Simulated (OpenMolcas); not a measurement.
# C2H6S (SMILES CSC), step by step

Aim: the energy (HF/ANO-RCC-VDZ), then the vertical excitations (CIS(20,36)/ANO-RCC-VDZ) of C2H6S. 

Program for the calculation: OpenMolcas 26.06.

**The experiment to reproduce.**

NIST CCCBDB quotes, for the gas: dipole moment 1.5 D.

How close the calculation comes is told below.

### 1 Starting point

C2H6S: 9 atoms, total charge 0, spin state singlet. As SMILES, `CSC`. The shape is that of a PBE0-D4/def2-TZVP optimisation.

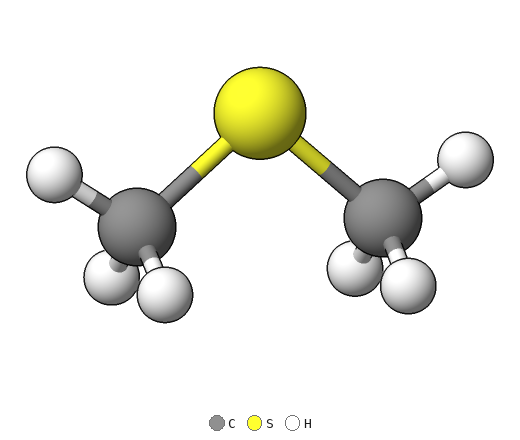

Viewed from a chosen angle; carbon grey, sulfur yellow, hydrogen white.

### 2 The energy at HF/ANO-RCC-VDZ (DKH2, RICD fitting) (run 1)

step1.inp

```
>>> EXPORT MOLCAS_PRINT=2

&GATEWAY
 Coord
 9
 bohr
 C     -0.89743094     1.97835428    -1.38422439
 S      1.56185864    -0.35035522    -1.57981104
 C      0.98757087    -2.00953476     1.32299726
 H     -2.76145679     1.09452937    -1.33546945
 H     -0.76477216     3.14828372    -3.07534030
 H     -0.65649086     3.18248777     0.27419926
 H     -0.89629710    -2.85121878     1.34265041
 H      2.38634615    -3.51734724     1.45017583
 H      1.20810191    -0.76307141     2.95269707
 Basis
 ANO-RCC-VDZ
 Group
 NoSym
 RICD

&SEWARD

&SCF
 PrOrbitals
 0
```

Launch:

```console
export MOLCAS_MEM=1860
pymolcas step1.inp > step1.log
```

The log of the run (excerpt; [...] marks lines left out):

```text
--- Start Module: gateway ---
[...]
--- Stop Module: gateway /rc=_RC_ALL_IS_WELL_ ---
--- Start Module: seward ---
[...]
      Basis functions           43
--- Stop Module: seward /rc=_RC_ALL_IS_WELL_ ---
--- Start Module: scf ---
[...]
       Convergence after   9 Iterations
[...]
::    Total SCF energy                               -477.8162767049
[...]
      Total spin, S                                     0.0000000000
[...]
      Total electronic charge=   34.000000
      Total            charge=   -0.000000
[...]
      Dipole Moment (debye):
      Origin of the operator (angstrom)=    0.4225   -0.0962   -0.4234
                   X= -1.3744E+00               Y=  3.0324E-01               Z=  1.4037E+00           Total=  1.9878E+00
      Quadrupole Moment (debye*angstrom):
[...]
--- Stop Module: scf /rc=_RC_ALL_IS_WELL_ ---
[...]
```

Wall time 1.5 s (1 thread of Intel Xeon 6975P-C (Granite Rapids), shared host); peak memory 0.077 GiB.

### 3 The vertical excitations at CIS(20,36)/ANO-RCC-VDZ (DKH2, RICD fitting) (run 2)

step2.input

```
&GATEWAY
Coord
9
bohr
C     -0.89743094     1.97835428    -1.38422439
S      1.56185864    -0.35035522    -1.57981104
C      0.98757087    -2.00953476     1.32299726
H     -2.76145679     1.09452937    -1.33546945
H     -0.76477216     3.14828372    -3.07534030
H     -0.65649086     3.18248777     0.27419926
H     -0.89629710    -2.85121878     1.34265041
H      2.38634615    -3.51734724     1.45017583
H      1.20810191    -0.76307141     2.95269707
Basis=ANO-RCC-VDZ
Group=NoSym
RICD
&SEWARD
&RASSCF
FileOrb=$CurrDir/step1.ScfOrb
Spin=1
Nactel=20 1 1
Inactive=7
Ras1=10
Ras2=0
Ras3=26
CIRoot=8 8 1
OrbListing=Nothing
CIOnly
```

Launch:

```console
export MOLCAS_MEM=1860
pymolcas step2.input > step2.log
```

The log of the run (excerpt; [...] marks lines left out):

```text
[...]
      Basis functions           43
[...]
      Number of active orbitals                 36
[...]
      Spin quantum number                      0.0
[...]
      Active orbitals                           36
[...]
      Number of CSFs                           261
[...]
      Number of root(s) required                 8
[...]
      printout of CI-coefficients larger than  0.05 for root  1
      energy=    -477.816279
      conf/sym  111111111111111111111111111111111111     Coeff  Weight
             1  222222222200000000000000000000000000   1.00000 1.00000
[...]
      Natural orbitals and occupation numbers for root  1
      sym 1:   2.000000   2.000000   2.000000   2.000000   2.000000   2.000000   2.000000   2.000000   2.000000   2.000000
              -0.000000  -0.000000   0.000000  -0.000000  -0.000000  -0.000000  -0.000000   0.000000  -0.000000  -0.000000
              -0.000000  -0.000000   0.000000  -0.000000  -0.000000  -0.000000  -0.000000  -0.000000  -0.000000  -0.000000
              -0.000000  -0.000000  -0.000000  -0.000000  -0.000000  -0.000000
      Natural orbitals and occupation numbers for root  2
      sym 1:   2.000000   1.999990   1.999950   1.998678   1.999995   1.999979   1.998042   1.999430   1.999525   1.004411
               0.001958   0.995589   0.000570   0.000000  -0.000000  -0.000000   0.001322   0.000475   0.000010   0.000000
               0.000000  -0.000000   0.000050   0.000000   0.000021   0.000000  -0.000000  -0.000000  -0.000000  -0.000000
              -0.000000  -0.000000  -0.000000   0.000005  -0.000000  -0.000000
[...]
      Natural orbitals and occupation numbers for root  5
      sym 1:   1.999964   1.999955   1.999560   1.999661   1.999865   1.999652   1.998341   1.999868   1.997584   1.005551
               0.002416   0.000348   0.994449  -0.000000   0.000440   0.000132   0.000045   0.001659   0.000339  -0.000000
              -0.000000   0.000135  -0.000000  -0.000000  -0.000000  -0.000000   0.000036  -0.000000  -0.000000  -0.000000
              -0.000000  -0.000000  -0.000000  -0.000000  -0.000000  -0.000000
[...]
::    RASSCF root number  1 Total energy:   -477.81627853
::    RASSCF root number  2 Total energy:   -477.57053090
[...]
::    RASSCF root number  5 Total energy:   -477.48649971
::    RASSCF root number  6 Total energy:   -477.47618005
::    RASSCF root number  7 Total energy:   -477.47012076
::    RASSCF root number  8 Total energy:   -477.46265167
[...]
```

Run time: 4.2 s. Hardware: 1 thread of Intel Xeon 6975P-C (Granite Rapids), shared host; peak memory 0.079 GiB.

The roots found:

```
excited state  energy (eV)
            1        6.687
            2        7.082
            3        8.182
            4        8.974
            5        9.255
            6        9.419
            7        9.623
```

### 4 Outcome

```
                                                                        quantity          value
                                             run 1, HF/ANO-RCC-VDZ: total energy  -477.81628 Eh
                                            run 1, HF/ANO-RCC-VDZ: dipole moment         1.99 D
                                              run 1, HF/ANO-RCC-VDZ: HOMO energy       -9.28 eV
                                              run 1, HF/ANO-RCC-VDZ: LUMO energy        2.36 eV
                                            run 1, HF/ANO-RCC-VDZ: HOMO–LUMO gap       11.63 eV
                run 2, CIS(20,36)/ANO-RCC-VDZ: ground-state or mean-field energy  -477.81628 Eh
                       run 2, CIS(20,36)/ANO-RCC-VDZ: dipole moment (CI density)         1.99 D
run 2, CIS(20,36)/ANO-RCC-VDZ: lowest excitation energy within this active space        6.69 eV
```

In words: The basis has no diffuse functions, so Rydberg states are missing or pushed up, and the true lowest state may lie lower. At CIS(20,36)/ANO-RCC-VDZ: The measured dipole moment is 1.50 D (NIST CCCBDB); the computed value is 0.49 D (33 %) too high.
